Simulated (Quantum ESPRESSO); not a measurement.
**SiC (Moissanite 3C): phonons by level of theory**

Aim: how far do the phonons of SiC (Moissanite 3C) hang on the functional and the potentials?

Program: Quantum ESPRESSO 7.5. Level of theory: DFT LDA, scalar-relativistic, plane waves, PseudoDojo norm-conserving pseudopotentials. Results are calculated unless marked as measured.

**Measured values to reproduce.**

For SiC, 3C polytype (zincblende) (single crystals from silicon oxide and carbon black reaction at 2800 K, annealed in air), “On melting of silicon carbide under pressure” (2012, arxiv:1210.3244) quotes earlier work: lattice constant a (a of cubic 3C-SiC starting crystals) 4.357 Å [Starting-material characterisation; no method, uncertainty or temperature given].

“Infrared properties of SiC particles” (1999, arxiv:astro-ph/9903031) quotes from earlier work for SiC, 3C (beta, cubic zinc blende) (literature average; scatter up to 0.2): ε∞ (high-frequency dielectric constant) 6.49 [average of published experimental values; polytype label garbled in the row, 3C inferred …].

For SiC, 3C (zinc blende) (high-purity CVD 3C-SiC wafer, 292 K), “Optical properties of silicon carbide for astrophysical applications I. New laboratory infrared reflectance spectra and optical constants” (2008, arxiv:0803.1210) gives, by FTIR reflectance, classical dispersion analysis: infrared mode (TO at Gamma) about 797.5 cm⁻¹ [TO position from reflectance band and dispersion fit; imperfect surface polish].

### 1. Starting point

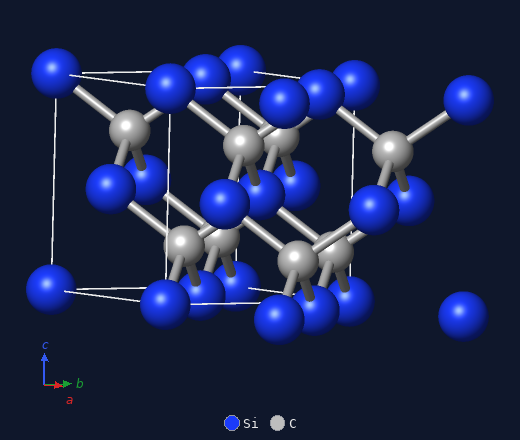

The starting structure, seen slightly off an axis (silicon blue, carbon light grey). 2×1×1 cells are drawn. This picture shows the conventional cell, with its axes. Bonds to atoms that aren't drawn are left out. Some periodic images of atoms are drawn too.

### 2. A probe with smearing

Before anything dear is run, a loose run with smearing shows whether this is a metal and how far the cell is from rest.

Contents of probe.in:

```
&control
   calculation = 'scf'
   prefix = 'x'
   outdir = './tmp'
   pseudo_dir = './pseudo'
   tprnfor = .true.
   tstress = .true.
   verbosity = 'high'
/
&system
   ibrav = 0
   nat = 2
   ntyp = 2
   ecutwfc = 82.0
   occupations = 'smearing'
   smearing = 'gaussian'
   degauss = 0.01
/
&electrons
   conv_thr = 1.0d-07
   mixing_beta = 0.7
   electron_maxstep = 100
/
ATOMIC_SPECIES
 Si     28.0850  Si.upf
 C      12.0110  C.upf
CELL_PARAMETERS angstrom
     0.000000000    2.179000000    2.179000000
     2.179000000    0.000000000    2.179000000
     2.179000000    2.179000000    0.000000000
ATOMIC_POSITIONS crystal
 Si     0.000000000   0.000000000   0.000000000
 C      0.250000000   0.250000000   0.250000000
K_POINTS automatic
 8 8 8 0 0 0
```

On the command line:

```
$ OMP_NUM_THREADS=1 mpirun -n 4 pw.x -nk 4 -in probe.in > probe.out
```

Log:

```text
[banners, grids, parts of the stress and lines that vanish by symmetry left out]
Program PWSCF v.7.5
     Message from routine setup:
     using ibrav=0 with symmetry is DISCOURAGED, use correct ibrav instead
[...]
kinetic-energy cutoff     =      82.0000  Ry
     charge density cutoff     =     328.0000  Ry
     scf convergence threshold =      1.0E-07
[...]
Exchange-correlation= SLA  PW   NOGX NOGC
                           (   1   4   0   0   0   0   0)
[...]
24 Sym. Ops. (no inversion) found
[...]
(     0          1          0      )
                  (     0          0          1      )
[...]
( -0.0000000  1.0000000  0.0000000 )
                  ( -0.0000000  0.0000000  1.0000000 )
[...]
(     1          0         -1      )
                  (     0          0         -1      )
[...]
(  0.0000000  1.0000000 -0.0000000 )
[...]
(     1         -1          0      )
                  (     0         -1          0      )
[...]
(  0.0000000 -0.0000000  1.0000000 )
                  (  0.0000000 -1.0000000  0.0000000 )
[...]
number of k points=    29  Gaussian smearing, width (Ry)=  0.0100
[...]
End of self-consistent calculation
[...]
the Fermi energy is     9.9922 ev
!    total energy              =     -20.63318233 Ry
[...]
convergence has been achieved in   7 iterations
[...]
atom    1 type  1   force =    -0.00000000    0.00000000   -0.00000000
     atom    2 type  2   force =    -0.00000000   -0.00000000    0.00000000
[...]
Total force =     0.000000     Total SCF correction =     0.000000
[...]
total   stress  (Ry/bohr**3)                   (kbar)     P=      -49.90
[...]
XML data file, charge density, pseudopotentials, collected wavefunctions

   JOB DONE.
```

Elapsed: 2.9 s, on 4 MPI ranks of Intel Xeon at 2.70GHz, shared host.

This step gave:

* volume per atom: 10.35 Å³
* pressure: -4.99 GPa
* gap on the k-mesh: 1.327 eV

A gap of 1.3 eV opens on this mesh, so the crystal is taken as an insulator; the start stands at -5.0 GPa.

### 3. Relaxation

The relaxation runs at a cutoff a fifth above that of the response, since stress converges more slowly with the basis than frequencies do. Forces and stress are brought to rest with tight thresholds.

Contents of relax.in:

```
&control
   calculation = 'vc-relax'
   prefix = 'x'
   outdir = './tmp'
   pseudo_dir = './pseudo'
   tprnfor = .true.
   tstress = .true.
   forc_conv_thr = 2.0d-05
   etot_conv_thr = 1.0d-07
   nstep = 40
/
&system
   ibrav = 0
   nat = 2
   ntyp = 2
   ecutwfc = 98
   occupations = 'fixed'
   nbnd = 6
/
&electrons
   conv_thr = 1.0d-11
   mixing_beta = 0.7
   electron_maxstep = 100
/
&ions
/
&cell
   press_conv_thr = 0.2
/
ATOMIC_SPECIES
 Si     28.0850  Si.upf
 C      12.0110  C.upf
CELL_PARAMETERS angstrom
     0.000000000    2.179000000    2.179000000
     2.179000000    0.000000000    2.179000000
     2.179000000    2.179000000    0.000000000
ATOMIC_POSITIONS crystal
 Si     0.000000000   0.000000000   0.000000000
 C      0.250000000   0.250000000   0.250000000
K_POINTS automatic
 10 10 10 0 0 0
```

On the command line:

```
$ OMP_NUM_THREADS=1 mpirun -n 4 pw.x -nk 4 -in relax.in > relax.out
```

Log:

```text
[banners, grids, parts of the stress and lines that vanish by symmetry left out]
[banner, memory and clock lines left out]
Program PWSCF v.7.5

[...]
kinetic-energy cutoff     =      98.0000  Ry
     charge density cutoff     =     392.0000  Ry
     scf convergence threshold =      1.0E-11
[...]
energy convergence thresh.=      1.0E-07
     force convergence thresh. =      2.0E-05
     press convergence thresh. =      2.0E-01
     Exchange-correlation= SLA  PW   NOGX NOGC
                           (   1   4   0   0   0   0   0)
[...]
24 Sym. Ops. (no inversion) found
[...]
number of k points=    47
[...]
End of self-consistent calculation
[...]
highest occupied, lowest unoccupied level (ev):     9.2524   10.5812
!    total energy              =     -20.63330537 Ry
[...]
convergence has been achieved in  13 iterations
[...]
atom    1 type  1   force =     0.00000000   -0.00000000    0.00000000
     atom    2 type  2   force =     0.00000000    0.00000000    0.00000000
     Total force =     0.000000     Total SCF correction =     0.000000
[...]
total   stress  (Ry/bohr**3)                   (kbar)     P=      -48.93
[...]
number of bfgs steps    =   0
[...]
CELL_PARAMETERS (angstrom)
[...]
ATOMIC_POSITIONS (crystal)
Si              -0.0000000000        0.0000000000       -0.0000000000
C                0.2500000000        0.2500000000        0.2500000000
[...]
New effective cutoffs (rho, wfc):  397.75   99.64
[...]
End of self-consistent calculation
[...]
highest occupied, lowest unoccupied level (ev):     9.5684   10.8769
!    total energy              =     -20.63382118 Ry
[...]
convergence has been achieved in  10 iterations
[...]
atom    1 type  1   force =    -0.00000000   -0.00000000    0.00000000
     atom    2 type  2   force =    -0.00000000    0.00000000    0.00000000
     Total force =     0.000000     Total SCF correction =     0.000000
[...]
total   stress  (Ry/bohr**3)                   (kbar)     P=        6.12
[...]
number of bfgs steps    =   1
[...]
CELL_PARAMETERS (angstrom)
[...]
ATOMIC_POSITIONS (crystal)
Si              -0.0000000000        0.0000000000       -0.0000000000
C                0.2500000000        0.2500000000        0.2500000000
[...]
New effective cutoffs (rho, wfc):  397.02   99.46
[...]
End of self-consistent calculation
[...]
highest occupied, lowest unoccupied level (ev):     9.5334   10.8441
!    total energy              =     -20.63382872 Ry
[...]
convergence has been achieved in  10 iterations
[...]
atom    1 type  1   force =    -0.00000000    0.00000000   -0.00000000
     atom    2 type  2   force =    -0.00000000   -0.00000000    0.00000000
     Total force =     0.000000     Total SCF correction =     0.000000
[...]
total   stress  (Ry/bohr**3)                   (kbar)     P=       -0.20
[...]
number of bfgs steps    =   2
[...]
small trust_radius: resetting bfgs history
[...]
CELL_PARAMETERS (angstrom)
[...]
ATOMIC_POSITIONS (crystal)
Si              -0.0000000000       -0.0000000000        0.0000000000
C                0.2500000000        0.2500000000        0.2500000000
[...]
New effective cutoffs (rho, wfc):  397.05   99.47
[...]
End of self-consistent calculation
[...]
highest occupied, lowest unoccupied level (ev):     9.5347   10.8453
!    total energy              =     -20.63382873 Ry
[...]
convergence has been achieved in   7 iterations
[...]
atom    1 type  1   force =    -0.00000000    0.00000000    0.00000000
     atom    2 type  2   force =     0.00000000   -0.00000000   -0.00000000
     Total force =     0.000000     Total SCF correction =     0.000000
[...]
total   stress  (Ry/bohr**3)                   (kbar)     P=        0.03
[...]
bfgs converged in   4 scf cycles and   3 bfgs steps
[...]
End of BFGS Geometry Optimization
     Final enthalpy           =     -20.6338287306 Ry
     File ./tmp/x.bfgs deleted, as requested
[...]
CELL_PARAMETERS (angstrom)
[...]
ATOMIC_POSITIONS (crystal)
Si              -0.0000000000       -0.0000000000        0.0000000000
C                0.2500000000        0.2500000000        0.2500000000
[...]
Final scf calculation at the relaxed structure.
[...]
kinetic-energy cutoff     =      98.0000  Ry
     charge density cutoff     =     392.0000  Ry
     scf convergence threshold =      1.0E-13
[...]
press convergence thresh. =      2.0E-01
     Exchange-correlation= SLA  PW   NOGX NOGC
                           (   1   4   0   0   0   0   0)
[...]
24 Sym. Ops. (no inversion) found
[...]
number of k points=    47
[...]
c_bands:  1 eigenvalues not converged
     c_bands:  1 eigenvalues not converged
     c_bands:  1 eigenvalues not converged
     c_bands:  1 eigenvalues not converged
[...]
c_bands:  1 eigenvalues not converged
[...]
End of self-consistent calculation
[...]
highest occupied, lowest unoccupied level (ev):     9.5347   10.8453
!    total energy              =     -20.63382830 Ry
[...]
convergence has been achieved in  21 iterations
[...]
atom    1 type  1   force =    -0.00000000    0.00000000    0.00000000
     atom    2 type  2   force =     0.00000000    0.00000000    0.00000000
     Total force =     0.000000     Total SCF correction =     0.000000
[...]
total   stress  (Ry/bohr**3)                   (kbar)     P=        0.04
[...]
XML data file, charge density, pseudopotentials, collected wavefunctions
```

It took 35 s on 4 MPI ranks.

The steps of the relaxation:

```
step  energy less that of the first step (eV)  largest force (eV/Å)  pressure (GPa)  volume (Å³)
   1                                   0.0000                0.0000           -4.89        20.69
   2                                  -0.0070                0.0000            0.61        20.18
   3                                  -0.0071                0.0000           -0.02        20.24
   4                                  -0.0071                0.0000            0.00        20.23
   5                                  -0.0071                0.0000            0.00        20.23
```

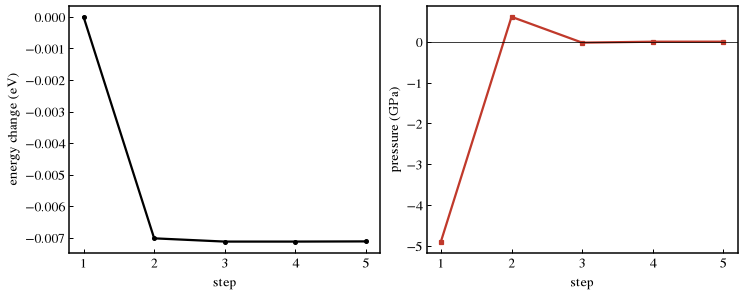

Energy and pressure along the relaxation.

```
conventional cell, symmetrised  before  after  change
                         a (Å)   4.358  4.326  -0.7 %
                         b (Å)   4.358  4.326  -0.7 %
                         c (Å)   4.358  4.326  -0.7 %
              volume (Å³/atom)   10.35  10.12  -2.2 %
```

Final coordinates:

```
Si C
1.0
     0.00000    2.16279    2.16279
     2.16279    0.00000    2.16279
     2.16279    2.16279    0.00000
Si C
1 1
Direct
  0.00000 0.00000 0.00000
  0.25000 0.25000 0.25000
```

The last row of the table of steps is pw.x's closing run on a basis chosen anew for the final cell, so its energy can jump.

Numbers from this step:

```yaml
volume_per_atom: 10.12 Å³
pressure: 0.004 GPa
gap_on_the_k_mesh: 1.311 eV
```

The volume changes by -2.2 % from the cell with which this run began.

### 4. Self-consistent run for the response

The response is built on this ground state, so it is converged far tighter than an energy would need. With a gap, occupations are fixed, which also allows the response to an electric field.

Contents of scf.in:

```
&control
   calculation = 'scf'
   prefix = 'x'
   outdir = './tmp'
   pseudo_dir = './pseudo'
   tprnfor = .true.
   tstress = .true.
/
&system
   ibrav = 0
   nat = 2
   ntyp = 2
   ecutwfc = 82.0
   occupations = 'fixed'
   nbnd = 6
/
&electrons
   conv_thr = 1.0d-12
   mixing_beta = 0.7
   electron_maxstep = 100
/
ATOMIC_SPECIES
 Si     28.0850  Si.upf
 C      12.0110  C.upf
CELL_PARAMETERS angstrom
     0.000000000    2.162793319    2.162793319
     2.162793319    0.000000000    2.162793319
     2.162793319    2.162793319    0.000000000
ATOMIC_POSITIONS crystal
 Si     0.000000000   0.000000000   0.000000000
 C      0.250000000   0.250000000   0.250000000
K_POINTS automatic
 10 10 10 0 0 0
```

On the command line:

```
$ OMP_NUM_THREADS=1 mpirun -n 4 pw.x -nk 4 -in scf.in > scf.out
```

Log:

```text
[banners, grids, parts of the stress and lines that vanish by symmetry left out]
[banner, memory and clock lines left out]
Program PWSCF v.7.5

[...]
kinetic-energy cutoff     =      82.0000  Ry
     charge density cutoff     =     328.0000  Ry
     scf convergence threshold =      1.0E-12
[...]
Exchange-correlation= SLA  PW   NOGX NOGC
                           (   1   4   0   0   0   0   0)
[...]
24 Sym. Ops. (no inversion) found
[...]
number of k points=    47
[...]
End of self-consistent calculation
[...]
highest occupied, lowest unoccupied level (ev):     9.5348   10.8453
!    total energy              =     -20.63378358 Ry
[...]
convergence has been achieved in  20 iterations
[...]
atom    1 type  1   force =     0.00000000   -0.00000000   -0.00000000
     atom    2 type  2   force =    -0.00000000    0.00000000    0.00000000
     Total force =     0.000000     Total SCF correction =     0.000000
[...]
total   stress  (Ry/bohr**3)                   (kbar)     P=       -0.69
[...]
XML data file, charge density, pseudopotentials, collected wavefunctions
```

Run time: 11 s. Hardware: 4 MPI ranks.

Numbers from this step:

```
pressure          : -0.06900 GPa
gap on the k-mesh : 1.310 eV
```

The cell stands at -0.069 GPa, close enough for phonons.

(Continued in part 2 of 4.)

[Host names and launcher messages were left out of these logs when they were recorded.]

[Logs are printed without paths, hosts, clocks, repeated set-up lines and the standing remarks that a program may print on its own settings, such as how far it seeks lower states.]

[Hosts, paths, dates, database ids (printed as entryN), source tags and the programs' standing remarks are cut or masked in the printed files.]
